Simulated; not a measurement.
Run report: EuSn$_{2}$Ir, single-point calculation (part 1 of 2)

System: EuSn$_{2}$Ir (Cmcm, 8 atoms in the cell).
Method: DFT PBEsol, scalar-relativistic, plane waves, PAW, spin-polarised.

The structure derives from a Materials Project entry. Figures and captions count atoms from 1; the log counts them from 0 in places.

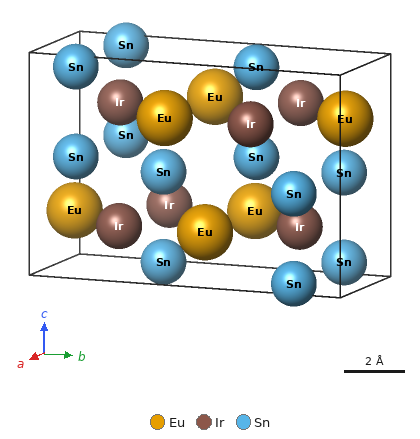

*The structure (spheres-only view of the cell 2 times as large as that of the calculation, set on its symmetry axes, seen slightly off an axis). An atom can appear more than once, as a periodic image.*

## Summary

```tsv
quantity	value
outcome	converged
space group (tolerance 0.01 Å)	Cmcm (63)
electrons treated	124
free energy	−64731.0674 eV
Fermi energy	14.068 eV
gap on the k-point mesh	none (metallic)
net moment of the cell	13.69 μB
integrated absolute moment	14.01 μB
pressure	−3.80 GPa
largest force (length of the vector)	0.042 eV/Å
hardware	8 threads of Intel Xeon (Granite Rapids), 32 GiB of memory available, shared host
wall time	6.8 s (CPU time 47 s)
peak memory	1.4 GiB
```

The electronic state found may not be the lowest one. Spin–orbit coupling is left out, which matters for Ir.

## Input
```yaml
crystal:
  lattice:
    - [2.1991745, -5.64686275, 0.0]
    - [2.1991745, 5.64686275, 0.0]
    - [0.0, 0.0, 7.58696175]
  atoms:
    - { symbol: Eu, position: [0.56476139, 0.43523861, 0.75], spin: 7.0 }
    - { symbol: Eu, position: [0.43523861, 0.56476139, 0.25], spin: 7.0 }
    - { symbol: Ir, position: [0.7114438, 0.2885562, 0.25] }
    - { symbol: Ir, position: [0.2885562, 0.7114438, 0.75] }
    - { symbol: Sn, position: [0.1494411, 0.8505589, 0.04808073] }
    - { symbol: Sn, position: [0.8505589, 0.1494411, 0.95191927] }
    - { symbol: Sn, position: [0.1494411, 0.8505589, 0.45191927] }
    - { symbol: Sn, position: [0.8505589, 0.1494411, 0.54808073] }
basis:
  ecutwfc: 420
kpoints:
  mp_grid: { grid: [4, 4, 4] }
hamiltonian:
  xc: pbesol
scf:
  occupations: { method: gaussian, width: 0.1 }
  lower_state_search: "off"
output:
  forces: true
  stress: true
  eigenvalues: true
  populations: true
  hubbard: { sites: [{ species: Eu, l: f }] }
magnetization:
  spin_polarized: true
```

Run as:
```bash
dft run input.yaml --threads 8 --pin off --max-ram 14336MiB --backend cpu --events-out ev --progress --plain --runs-dir out
```

## Log
```
Eu: projections on atomic orbitals take those of the free atom [Kr 4d10] 4f7 5s2 5p6 5d0 6s2, of charge +0.00 (hamiltonian.pseudopotentials.projection_atoms); the dataset's partial waves leave at most 1.0e-3 of an orbital's norm unspanned inside its sphere
Engine: dft, x86_64-unknown-linux-gnu
Pseudopotentials: kind: paw
Pseudopotential: Eu, paw, valence charge 17, recommended cutoff 420 eV (normal), Eu.paw
Pseudopotential: Ir, paw, valence charge 17, recommended cutoff 420 eV (normal), Ir.paw
Pseudopotential: Sn, paw, valence charge 14, recommended cutoff 420 eV (normal), Sn.paw
Functional definition: PBEsol
  exchange = pbesol_x
  correlation = pbesol_c
Crystal: 8 atoms, lattice volume = 188.436 Å³
Basis set: ecut = 420 eV, 3693 PW (Γ), exchange–correlation on 90×90×108 points (8 copies of the dense FFT grid, shifted against one another)
Bands: 83, of which v1, the nominal top of the filled ones, is band 62 counted from 1 (61 counted from 0)
Symmetry: 8 space group operations
Space group: Cmcm (ITA 63), of the structure as read, at distance tolerance 5.7e-5 Å
Magnetic group: BNS 63.457 (UNI 555), of the structure as read, at distance tolerance 5.7e-5 Å
k-points: 21 of 64
Non-local potential: Eu, projectors of the file, l = 0: 3, l = 1: 2, l = 2: 2, l = 3: 3
Non-local potential: Ir, projectors of the file, l = 0: 3, l = 1: 2, l = 2: 2, l = 3: 1
Non-local potential: Sn, projectors of the file, l = 0: 2, l = 1: 2, l = 2: 2, l = 3: 2
PAW form: soft (Blöchl's): semilocal exchange-correlation on the pseudo side does not see the compensation charge
PAW frozen core: Eu, regenerated for the run's functional, and the local potential with it (the file was generated under x = pbe(κ = 0.804, μ = 0.2195149727645171), c = pbe(β = 0.06672455060314922))
PAW frozen core: Ir, regenerated for the run's functional, and the local potential with it (the file was generated under x = pbe(κ = 0.804, μ = 0.2195149727645171), c = pbe(β = 0.06672455060314922))
PAW frozen core: Sn, regenerated for the run's functional, and the local potential with it (the file was generated under x = pbe(κ = 0.804, μ = 0.2195149727645171), c = pbe(β = 0.06672455060314922))
PAW one-centre angular grid: Eu, 590 points (default); XC on 64 Gauss nodes
PAW one-centre angular grid: Ir, 590 points (default); XC on 64 Gauss nodes
PAW one-centre angular grid: Sn, 590 points (default); XC on 64 Gauss nodes
Initial density: superposition of atomic densities (chi_scale 0.1, normalization cell)
Starting moments: Σ|m| = 14 μB on 2 of 8 sites
Initial wavefunctions: pseudopotential atomic-orbital guess
Functional: x = pbesol(κ = 0.804, μ = 0.12345679012345678), c = pbesol(β = 0.046)
SCF iter   1: F=—  HF=-64728.669986 eV  |F-HF|=—  |Δ(HF+E_count)|=         —  Δρ=2.08e-1 (↑2.08e-1 ↓1.59e-1)  dr2=1.16e1  dr2_m=5.75e1  M=14.653 μB ∫|m|=14.927 μB  β_m=1.00  ethr=3.10e-3  ⟨swp⟩=6.1  Hψ=13031  notcnv=0  defer=4
preconditioner: auto → Kerker (q_TF=auto, 2.544 Å⁻¹)  [metal: Δε(μ)=0.031 eV  Ē_g=14.060 eV  σ=0.100 eV  W_gap=0.17  n_scr=54 (ndim 8)  ℏωp=27.6 eV  f_vac=0.000  D(μ)=3.02/eV (n_scr^D=14)]
spin=Collinear: Kerker preconditioning applied to the charge; magnetization (m = ρ↑ − ρ↓) channel mixes plain (no charge-response kernel on spin).
SCF iter   2: F=—  HF=-64714.795153 eV  |F-HF|=—  |Δ(HF+E_count)|=    1.39e1  Δρ=1.96e-2 (↑1.95e-2 ↓1.96e-2)  dr2=3.38e0  dr2_m=3.55e-1  M=13.775 μB ∫|m|=14.183 μB  β_m=0.30  ethr=3.10e-3  ⟨swp⟩=3.0  Hψ=8293  notcnv=0  defer=361
SCF iter   3: F=—  HF=-64722.587903 eV  |F-HF|=—  |Δ(HF+E_count)|=    7.79e0  Δρ=2.88e-2 (↑2.88e-2 ↓1.09e-2)  dr2=1.91e0  dr2_m=4.58e-1  M=14.111 μB ∫|m|=14.441 μB  β_m=1.00  ethr=2.73e-3  ⟨swp⟩=2.5  Hψ=5152  notcnv=0  defer=358
SCF iter   4: F=—  HF=-64726.067410 eV  |F-HF|=—  |Δ(HF+E_count)|=    3.48e0  Δρ=2.36e-2 (↑2.36e-2 ↓6.54e-3)  dr2=1.18e0  dr2_m=2.74e-1  M=13.239 μB ∫|m|=13.705 μB  β_m=0.30  ethr=1.54e-3  ⟨swp⟩=3.5  Hψ=6338  notcnv=0  defer=364
SCF iter   5: F=—  HF=-64729.072150 eV  |F-HF|=—  |Δ(HF+E_count)|=    3.00e0  Δρ=2.46e-2 (↑2.46e-2 ↓4.93e-3)  dr2=1.48e0  dr2_m=2.02e-1  M=14.095 μB ∫|m|=14.390 μB  β_m=1.00  ethr=9.49e-4  ⟨swp⟩=3.9  Hψ=6488  notcnv=0  defer=361
SCF iter   6: F=—  HF=-64730.160318 eV  |F-HF|=—  |Δ(HF+E_count)|=    1.09e0  Δρ=3.18e-3 (↑2.36e-3 ↓3.18e-3)  dr2=3.18e-2  dr2_m=5.47e-3  M=13.758 μB ∫|m|=14.055 μB  β_m=0.30  ethr=9.49e-4  ⟨swp⟩=3.5  Hψ=6246  notcnv=0  defer=370
SCF iter   7: F=—  HF=-64730.688042 eV  |F-HF|=—  |Δ(HF+E_count)|=   5.28e-1  Δρ=2.81e-2 (↑2.81e-2 ↓3.26e-3)  dr2=1.47e0  dr2_m=3.81e-1  M=13.081 μB ∫|m|=13.549 μB  β_m=0.30  ethr=2.56e-5  ⟨swp⟩=3.9  Hψ=7394  notcnv=0  defer=376
SCF iter   8: F=—  HF=-64730.844828 eV  |F-HF|=—  |Δ(HF+E_count)|=   1.57e-1  Δρ=6.02e-3 (↑6.02e-3 ↓1.81e-3)  dr2=4.86e-2  dr2_m=2.40e-2  M=13.764 μB ∫|m|=14.067 μB  β_m=1.00  ethr=2.56e-5  ⟨swp⟩=3.2  Hψ=6609  notcnv=0  defer=366
SCF iter   9: F=—  HF=-64730.949368 eV  |F-HF|=—  |Δ(HF+E_count)|=   1.05e-1  Δρ=4.13e-3 (↑4.13e-3 ↓8.06e-4)  dr2=4.32e-2  dr2_m=5.96e-3  M=13.781 μB ∫|m|=14.077 μB  β_m=1.00  ethr=2.56e-5  ⟨swp⟩=2.2  Hψ=5690  notcnv=0  defer=365
SCF iter  10: F=—  HF=-64731.013069 eV  |F-HF|=—  |Δ(HF+E_count)|=   6.37e-2  Δρ=5.53e-4 (↑4.81e-4 ↓5.53e-4)  dr2=8.15e-4  dr2_m=3.17e-4  M=13.706 μB ∫|m|=14.018 μB  β_m=0.30  ethr=2.56e-5  ⟨swp⟩=2.9  Hψ=4814  notcnv=0  defer=367
Mixer restart at iter 10: flushing history
spin-set hold released at iteration 10 (site moments contracting): the magnetisation degrees of freedom join the quasi-Newton model from the next iteration; the mixer history was flushed
SCF iter  11: F=—  HF=-64731.040016 eV  |F-HF|=—  |Δ(HF+E_count)|=   2.69e-2  Δρ=5.73e-4 (↑5.73e-4 ↓5.06e-4)  dr2=9.61e-5  dr2_m=4.81e-4  M=13.696 μB ∫|m|=14.009 μB  β_m=0.59  ethr=6.58e-7  ⟨swp⟩=2.6  Hψ=5581  notcnv=0  defer=365
SCF iter  12: F=—  HF=-64731.069297 eV  |F-HF|=—  |Δ(HF+E_count)|=   2.93e-2  Δρ=3.77e-3 (↑3.77e-3 ↓4.76e-4)  dr2=3.27e-2  dr2_m=5.59e-3  M=13.777 μB ∫|m|=14.072 μB  β_m=0.39  ethr=7.75e-8  ⟨swp⟩=3.0  Hψ=8022  notcnv=0  defer=365
SCF iter  13: F=—  HF=-64731.067466 eV  |F-HF|=—  |Δ(HF+E_count)|=   1.83e-3  Δρ=1.11e-3 (↑1.11e-3 ↓2.50e-4)  dr2=1.56e-3  dr2_m=7.64e-4  M=13.677 μB ∫|m|=13.995 μB  β_m=0.61  ethr=7.75e-8  ⟨swp⟩=3.0  Hψ=6252  notcnv=0  defer=366
SCF iter  14: F=—  HF=-64731.067515 eV  |F-HF|=—  |Δ(HF+E_count)|=   4.98e-5  Δρ=9.37e-4 (↑9.37e-4 ↓1.22e-4)  dr2=1.49e-3  dr2_m=4.48e-4  M=13.677 μB ∫|m|=13.994 μB  β_m=0.81  ethr=7.75e-8  ⟨swp⟩=2.0  Hψ=3808  notcnv=0  defer=365
SCF iter  15: F=—  HF=-64731.067448 eV  |F-HF|=—  |Δ(HF+E_count)|=   6.74e-5  Δρ=1.64e-5 (↑1.64e-5 ↓1.01e-5)  dr2=2.66e-6  dr2_m=7.03e-8  M=13.694 μB ∫|m|=14.007 μB  β_m=0.72  ethr=7.75e-8  ⟨swp⟩=2.0  Hψ=4346  notcnv=0  defer=365
SCF iter  16: F=—  HF=-64731.067446 eV  |F-HF|=—  |Δ(HF+E_count)|=   1.51e-6  Δρ=3.10e-5 (↑3.10e-5 ↓7.77e-6)  dr2=2.77e-6  dr2_m=3.85e-7  M=13.695 μB ∫|m|=14.008 μB  β_m=0.72  ethr=2.15e-9  ⟨swp⟩=2.0  Hψ=4958  notcnv=0  defer=365
SCF iter  17: F=—  HF=-64731.067446 eV  |F-HF|=—  |Δ(HF+E_count)|=   8.83e-8  Δρ=1.89e-5 (↑1.89e-5 ↓3.96e-6)  dr2=1.01e-6  dr2_m=1.29e-7  M=13.695 μB ∫|m|=14.008 μB  β_m=0.64  ethr=2.15e-9  ⟨swp⟩=1.2  Hψ=3143  notcnv=0  defer=365
SCF iter  18: F=—  HF=-64731.067446 eV  |F-HF|=—  |Δ(HF+E_count)|=   9.56e-8  Δρ=1.38e-5 (↑1.38e-5 ↓2.16e-6)  dr2=3.79e-7  dr2_m=8.33e-8  M=13.694 μB ∫|m|=14.008 μB  β_m=0.82  ethr=8.14e-10  ⟨swp⟩=1.8  Hψ=3980  notcnv=0  defer=365
SCF iter  19: F=—  HF=-64731.067446 eV  |F-HF|=—  |Δ(HF+E_count)|=   1.24e-9  Δρ=7.69e-6 (↑7.69e-6 ↓1.23e-6)  dr2=1.38e-7  dr2_m=2.48e-8  M=13.695 μB ∫|m|=14.008 μB  β_m=0.78  ethr=3.06e-10  ⟨swp⟩=1.2  Hψ=3135  notcnv=0  defer=365
SCF iter  20: F=-64731.067446 eV  HF=-64731.067446 eV  |F-HF|=1.13e-9  |Δ(HF+E_count)|=   7.02e-9  Δρ=4.47e-7 (↑4.47e-7 ↓1.69e-7)  dr2=1.16e-9  dr2_m=6.37e-11  M=13.695 μB ∫|m|=14.008 μB  ethr=8.06e-11  ⟨swp⟩=12.0  Hψ=15089  notcnv=0
SCF 1 converged in 20 iterations: F = -64731.067446 eV  dr2 = 1.16e-9
  greatest PAW one-centre occupation: 1.000 electrons in one spin orbital (limit 2), on the Eu atom at site 1 (counted from 0), in its partial waves of l = 0
```

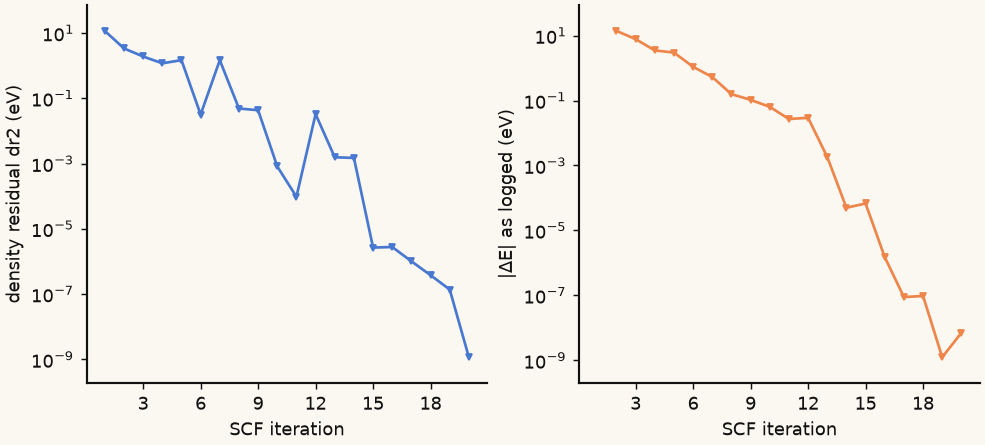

*Convergence of the self-consistent field: density residual dr2 and size of the energy change against the SCF iteration.*

The residual falls unevenly and jumps up by a factor of two or more 2 times on the way down.

```
SCF converged after 20 iterations
Magnetization: 13.6947 μB (68.8474 up, 55.1526 down)
Absolute magnetization: 14.0063 μB (∫|ρ↑−ρ↓|, with the PAW one-centre terms)
Spin contamination: 0.1715 ħ² per cell (⟨S²⟩ above its minimum at these occupations)
Per-site moments (μB) at R_I (Å): [(6.697025930509577, 1.2867465589833302), (6.697025930509574, 1.2867465589833302), (-0.045099459916584796, 1.1359075066279314), (-0.04509945991658558, 1.1359075066279314), (-0.005580993217060055, 1.1359075066279314), (-0.005580993217060611, 1.1359075066279314), (-0.005580993217060392, 1.1359075066279314), (-0.00558099321706085, 1.1359075066279314)]
Free energy (F): -64731.067446 eV
Harris-Foulkes:  -64731.067446 eV  (|F-HF|=1.13e-9)
Internal energy: -64731.033977 eV  (E = F + TS)
E sigma→0 (E₀):  -64731.050712 eV
Entropy (-TS):   -0.033469 eV (-4.184 meV/atom)
Fermi energy:    14.068395 eV
--- Per-component energies (eV) ---
  E_band       = -576.369119
  E_kinetic    = 2712.150101
  E_local      = -10159.954780  (includes V_loc(G=0)·N_el)
  E_nonlocal   = 971.307214
  E_hartree    = 4819.806924
  E_xc         = -2405.043639
  E_vxc        = -1396.888121  (∫ρ·V_xc dr)
  E_paw        = -47015.979428  (= ΣΔE_a)
  E_vpaw       = -2342.597994  (= ΣTr[D̂ρ^β])
  E_aug_tail   = 0.000114  (compensation charges beyond the density's cutoff)
  E_ewald      = -13656.164073
  E_core_change = 2.843591  (= ΣΔE_core)
  E_smearing   = -0.033469  (= −TS)
  E_closure    = 0.000000  (closes the sum)
  Σ components = -64731.067446   (vs F -64731.067446, Δ=0.00e0)
```
